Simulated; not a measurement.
# MgCl₂ trilayer: density of states by element and shell

MgCl₂ trilayer, with a = 7.083 Å and b = 7.125 Å in the plane at 64.9°. A PBEsol calculation by the program (a plane-wave cutoff of 420 eV and 4 × 4 × 1 k-points). The curves are smoothed (Gaussian, σ = 0.13 eV). Zero is the top of the valence band. Much of the empty weight without a curve is what the projection leaves unassigned; the run counts them as Mg 3p, though other empty shells have a part in them.

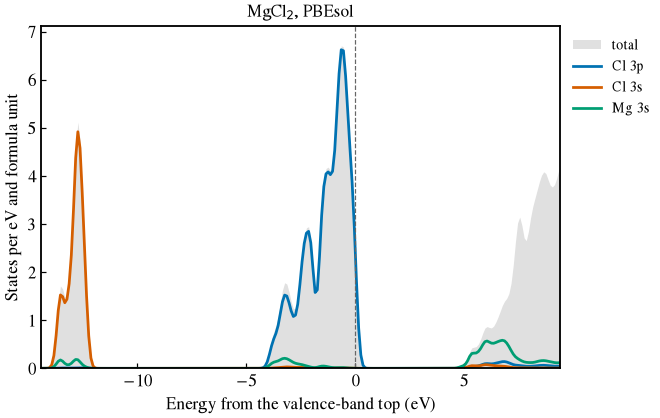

At the top of the valence band, within 1 eV of its edge, the states are Cl 3p alone. The gap is 4.9 eV wide. Two groups of filled states stand apart in the plot, 8.2 eV from each other: 12 electrons per formula unit between −4.0 and 0.0 eV (Cl 3p leads) and 4 electrons per formula unit between −13.8 and −12.2 eV (Cl 3s leads). The tallest filled peak in the plot stands near −0.6 eV and is Cl 3p alone.

PBEsol as a rule gives too small a gap.

Run time: 89 s on 8 threads of Arm Neoverse V1, shared host (SCF, states at listed k-points and DOS, PBEsol, MgCl2, 18 atoms, k-mesh 4×4×1, cutoff 420 eV).
